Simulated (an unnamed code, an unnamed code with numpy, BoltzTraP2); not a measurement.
# Carriers in Ba2NF, part 3 of 4

How do electrons and holes move in Ba2NF? Find the band edges, their curvature and the transport coefficients against doping.

unnamed code; DFT LDA, scalar-relativistic, plane waves, PAW.

So far, gap on the ground-state mesh (eV): step 2 (a first look on a coarse mesh) 0.920; step 3 (relaxation) 0.775; step 5 (tight relaxation) 0.774.

## 8. Transport from the interpolated bands

The bands are interpolated by star functions and summed on a fine mesh. With rigid bands and one relaxation time τ, the Seebeck coefficient is free of τ and the conductivities scale with it.

This step: DFT LDA, scalar-relativistic, plane waves, PAW (unnamed code with numpy post-processing).

Numbers from this step:

```yaml
hole_density_of_states_mass_at_300_k: 11.6 m_e, all valleys
electron_density_of_states_mass_at_300_k: 1.24 m_e, all valleys; rough where light
gap_used: 0.7174 eV
```

Rigid bands, constant relaxation time; rows that the mesh does not resolve are left out; y agrees with x. Transport, by row, the first 40 of 48 rows:

```
T (K)  doping (cm^-3, + holes)  mu - E_VBM (eV)  S x (uV/K)  S z (uV/K)  sigma/tau x (1/(Ω m s))  sigma/tau z (1/(Ω m s))  kappa_e/tau x (W/(m K s))  kappa_e/tau z (W/(m K s))  S² sigma/tau x (W/(m K² s))  S² sigma/tau z (W/(m K² s))  R_H, B along z (cm³/C)  Lorenz number (1e-8 V²/K²)  conductivity mass (m_e)  minority/majority carriers  mean S with tau ~ 1/DOS (uV/K)
  300                 -1.00e21            1.001       -38.6       -37.4                  4.97e19                  4.98e19                    3.53e14                    3.54e14                      7.39e10                      6.96e10                -0.00569                        2.37                    0.567                    1.50e-17                           -24.7
  300                 -3.00e20           0.8439       -79.8         -80                  1.52e19                  1.55e19                    1.02e14                    1.03e14                      9.67e10                      9.91e10                  -0.019                        2.24                    0.552                    2.20e-14                           -53.7
  300                 -1.00e20           0.7704      -141.3      -142.7                  5.22e18                  5.26e18                    3.21e13                    3.24e13                      1.04e11                      1.07e11                 -0.0571                        2.05                    0.539                    1.10e-12                          -105.2
  300                 -3.00e19           0.7216      -230.3      -231.8                  1.59e18                  1.59e18                    9.14e12                    9.21e12                      8.43e10                      8.55e10                   -0.19                        1.92                    0.532                    2.50e-11                          -188.4
  300                 -1.00e19           0.6879      -320.5        -322                  5.32e17                  5.32e17                    2.98e12                    3.00e12                      5.46e10                      5.52e10                   -0.57                        1.87                     0.53                    2.80e-10                          -276.3
  300                 -3.00e18            0.655      -422.6      -424.1                  1.60e17                  1.60e17                    8.87e11                    8.94e11                      2.86e10                      2.87e10                    -1.9                        1.85                    0.529                     3.30e-9                          -377.6
  300                 -1.00e18            0.626      -516.8      -518.3                  5.33e16                  5.33e16                    2.95e11                    2.97e11                      1.42e10                      1.43e10                   -5.69                        1.85                    0.529                     3.00e-8                          -471.6
  300                 -1.00e17           0.5662        -715      -716.5                  5.33e15                  5.33e15                    2.95e10                    2.97e10                       2.73e9                       2.74e9                   -56.9                        1.85                    0.529                     3.10e-6                          -669.7
  300                  1.00e17           0.2379       997.6       969.8                  9.60e14                  3.59e14                     3.91e9                     1.28e9                       9.56e8                       3.38e8                    22.4                        1.33                     3.71                     3.10e-6                           949.5
  300                  1.00e18           0.1784       799.2       771.5                  9.60e15                  3.59e15                    3.87e10                    1.24e10                       6.13e9                       2.14e9                    2.24                        1.31                     3.71                     3.10e-8                           752.8
  300                  3.00e18             0.15       704.6       676.8                  2.88e16                  1.08e16                    1.16e11                    3.72e10                      1.43e10                       4.94e9                   0.746                        1.31                     3.71                     3.40e-9                           658.2
  300                  1.00e19           0.1188       600.8       573.1                  9.60e16                  3.59e16                    3.87e11                    1.24e11                      3.47e10                      1.18e10                   0.224                        1.31                     3.71                    3.00e-10                           554.6
  300                  3.00e19           0.0902       506.3       478.7                  2.88e17                  1.07e17                    1.16e12                    3.71e11                      7.38e10                      2.46e10                  0.0746                        1.31                     3.71                    3.40e-11                           460.4
  300                  1.00e20           0.0586       402.9       375.5                  9.56e17                  3.54e17                    3.86e12                    1.23e12                      1.55e11                      5.00e10                  0.0224                        1.31                     3.73                    3.00e-12                             358
  300                  3.00e20           0.0286       309.2       282.6                  2.85e18                  1.04e18                    1.15e13                    3.62e12                      2.72e11                      8.27e10                 0.00748                        1.32                     3.77                    3.10e-13                           267.3
  300                  1.00e21          -0.0079       208.3       183.7                  9.21e18                  3.18e18                    3.76e13                    1.13e13                      4.00e11                      1.07e11                 0.00224                        1.34                     3.91                    2.30e-14                           176.1
  600                 -1.00e21           0.9946       -73.8       -72.8                  4.94e19                  4.94e19                    6.57e14                    6.61e14                      2.69e11                      2.62e11                -0.00569                        2.22                    0.571                     1.30e-8                           -48.8
  600                 -3.00e20            0.827      -141.4      -140.6                  1.51e19                  1.53e19                    1.87e14                    1.87e14                      3.02e11                      3.03e11                  -0.019                        2.05                    0.557                     1.10e-6                          -104.5
  600                 -1.00e20           0.7362      -220.9      -221.1                  5.11e18                  5.17e18                    5.98e13                    5.98e13                      2.49e11                      2.53e11                  -0.057                        1.94                    0.549                     1.90e-5                          -177.6
  600                 -3.00e19           0.6614      -318.6      -319.2                  1.54e18                  1.56e18                    1.77e13                    1.76e13                      1.57e11                      1.59e11                   -0.19                         1.9                    0.546                     2.60e-4                          -272.5
  600                 -1.00e19            0.601      -410.8      -411.8                  5.17e17                  5.22e17                    6.12e12                    5.91e12                      8.73e10                      8.85e10                  -0.568                        1.94                    0.544                      0.0025                          -364.3
  600                 -3.00e18           0.5388        -506      -511.1                  1.60e17                  1.61e17                    2.75e12                    2.07e12                      4.09e10                      4.20e10                   -1.83                        2.63                    0.543                       0.027                          -464.8
  600                 -1.00e18           0.4903      -552.2        -581                  6.44e16                  6.38e16                    3.11e12                    1.42e12                      1.96e10                      2.15e10                   -4.45                        6.61                        -                        0.18                          -543.8
  600                 -1.00e17           0.4505      -487.4      -604.7                  3.27e16                  3.05e16                    5.08e12                    1.82e12                       7.76e9                      1.11e10                      -8                        20.9                        -                        0.82                          -605.4
  600                  1.00e17           0.4404        -435      -596.9                  2.83e16                  2.55e16                    5.77e12                    2.06e12                       5.35e9                       9.08e9                   -8.76                        27.6                        -                        0.82                          -619.5
  600                  1.00e18           0.4008       -23.8      -432.8                  2.04e16                  1.40e16                    7.77e12                    3.38e12                     11500000                       2.63e9                    -7.6                        57.5                        -                        0.18                            -656
  600                  3.00e18           0.3526       510.4       134.1                  2.79e16                  1.15e16                    5.76e12                    4.04e12                       7.27e9                       2.07e8                   -1.28                        38.6                     3.88                       0.028                          -559.9
  600                  1.00e19           0.2916       630.4       544.2                  7.77e16                  2.44e16                    2.54e12                    2.01e12                      3.09e10                       7.21e9                  0.0958                        6.58                     4.72                      0.0026                            87.4
  600                  3.00e19           0.2348       560.3       526.5                  2.29e17                  6.92e16                    2.29e12                    1.05e12                      7.18e10                      1.92e10                  0.0531                        1.78                     4.82                     2.90e-4                           456.8
  600                  1.00e20           0.1721       459.4       432.1                  7.59e17                  2.28e17                    5.57e12                    1.50e12                      1.60e11                      4.26e10                  0.0166                        1.21                     4.84                     2.60e-5                           436.5
  600                  3.00e20            0.114         365       338.3                  2.26e18                  6.74e17                    1.62e13                    3.97e12                      3.01e11                      7.72e10                 0.00547                        1.17                     4.88                     2.80e-6                           350.4
  600                  1.00e21           0.0472       261.4       234.8                  7.37e18                  2.14e18                    5.45e13                    1.31e13                      5.04e11                      1.18e11                 0.00154                         1.2                     5.01                     2.30e-7                           250.3
  900                 -1.00e21           0.9819      -104.7      -103.8                  4.88e19                  4.89e19                    9.27e14                    9.27e14                      5.36e11                      5.27e11                -0.00568                        2.11                    0.577                     1.50e-5                             -72
  900                 -3.00e20           0.7981      -185.2      -184.2                  1.50e19                  1.51e19                    2.66e14                    2.65e14                      5.14e11                      5.13e11                  -0.019                        1.96                    0.563                     5.50e-4                          -143.7
  900                 -1.00e20           0.6855      -269.8      -269.9                  5.08e18                  5.12e18                    9.24e13                    8.79e13                      3.70e11                      3.73e11                 -0.0565                        1.98                    0.557                       0.007                          -225.1
  900                 -3.00e19           0.5879      -353.9      -361.8                  1.66e18                  1.66e18                    4.76e13                    3.27e13                      2.08e11                      2.18e11                  -0.172                        2.85                        -                       0.076                          -317.3
  900                 -1.00e19           0.5275      -378.5      -414.9                  8.14e17                  7.96e17                    5.49e13                    2.40e13                      1.17e11                      1.37e11                  -0.339                        6.13                        -                        0.35                            -379
  900                 -3.00e18           0.4992      -360.4      -431.6                  5.96e17                  5.65e17                    6.67e13                    2.47e13                      7.74e10                      1.05e11                  -0.442                          10                        -                        0.72                          -407.4
  900                 -1.00e18           0.4907      -348.2      -434.4                  5.46e17                  5.10e17                    7.12e13                    2.55e13                      6.62e10                      9.62e10                  -0.473                        11.6                        -                         0.9                          -415.7
  900                 -1.00e17           0.4868      -341.3      -435.2                  5.26e17                  4.87e17                    7.33e13                    2.59e13                      6.13e10                      9.23e10                  -0.486                        12.5                        -                        0.99                          -419.4
```

Mean of the diagonal. Table of Seebeck coefficient by p-type doping:

```
p-type doping (cm^-3)  300 K (μV/K)  600 K (μV/K)  900 K (μV/K)
               1.0e17           988          -489          -372
               1.0e18           790          -160          -366
               3.0e18           695           385          -353
               1.0e19           592           602          -277
               3.0e19           497           549          11.8
               1.0e20           394           450           362
               3.0e20           300           356           376
               1.0e21           200           252           288
```

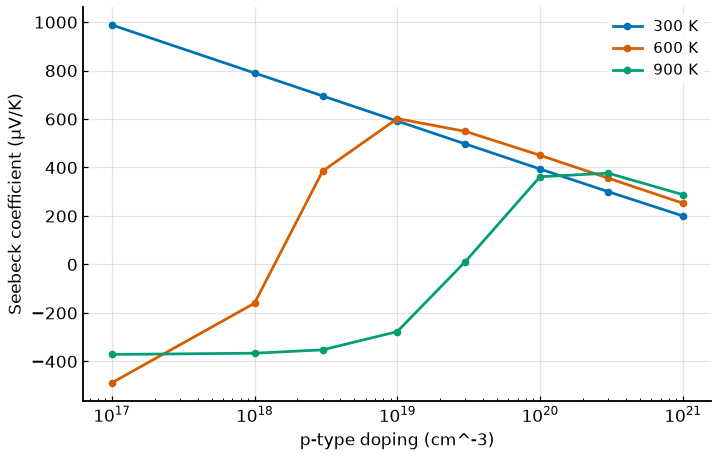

Seebeck coefficient, plotted against p-type doping.

The density of states has structure finer than the step of the table below, so its rows give means over 0.2 eV, whole bins alone (the curve runs from -1.5 to 2.2 eV). Peaks (eV: height): -0.26: 13.1, -0.10: 8.67.

Density of states against energy, zero at the valence-band maximum; means over each step:

| energy (eV) | density of states (states/eV/cell) |
| --- | --- |
| -1.4 | 0.125 |
| -1.2 | 0.559 |
| -1.0 | 1.40 |
| -0.8 | 3.90 |
| -0.6 | 5.18 |
| -0.4 | 8.38 |
| -0.2 | 7.56 |
| 0.0 | 2.89 |
| 0.2 | 0 |
| 0.4 | 0 |
| 0.6 | 0 |
| 0.8 | 0.214 |
| 1.0 | 0.456 |
| 1.2 | 0.634 |
| 1.4 | 0.810 |
| 1.6 | 0.965 |
| 1.8 | 1.21 |
| 2.0 | 1.47 |

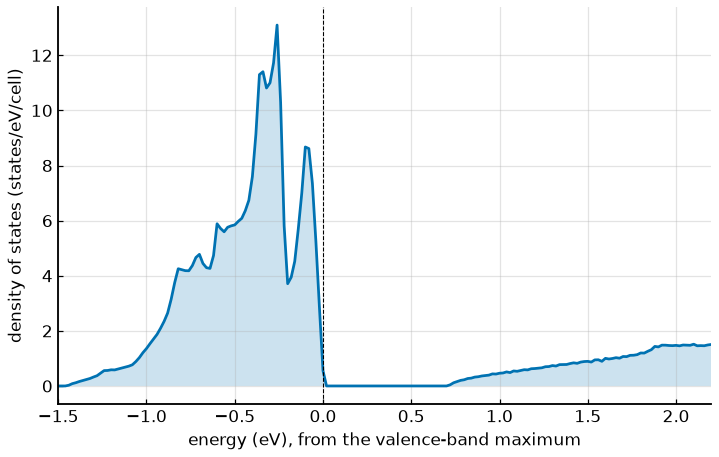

Density of states, plotted against energy.

The hot, lightly doped rows show conduction by both carriers. Its onset is set by the gap, which a semilocal level does not get right.

Settings: bands on 18×18×18 points, 3244 star functions (5 a point), sums on 120×120×120; no shift of the gap.

The thermal density-of-states mass of electrons, 1.2 mₑ, agrees with 1.2 mₑ from the curvature and the valley count.

Wall times in the study that this comes from, which may hold more runs than are used here (unnamed code, LDA, Ba2NF, 4 atoms, cutoff 420 eV), all on 2 threads of Arm Neoverse V2, shared host:

| run | k-mesh | dense mesh | runs | wall time |
| --- | --- | --- | --- | --- |
| SCF | 6×6×6 | – | 1 | 2.2 s |
| cell relaxation | 9×9×9 | – | 3 | 7.9 to 37 s each |
| SCF, dense-mesh levels and bands, from a saved state | 9×9×9 | 18×18×18 | 1 | 22 s |
| SCF and states at listed k-points, from a saved state | 9×9×9 | – | 1 | 8.3 s |

(Part 3 of 4 ends here.)

[Launcher and loader lines and one remark on files are left out of these logs.]

[Logs are printed without paths, hosts, clocks, repeated set-up lines and the standing remarks that a program may print on its own settings, such as how far it seeks lower states.]

[Hosts, paths, dates, database ids (printed as entryN), source tags and the programs' standing remarks are cut or masked in the printed files.]
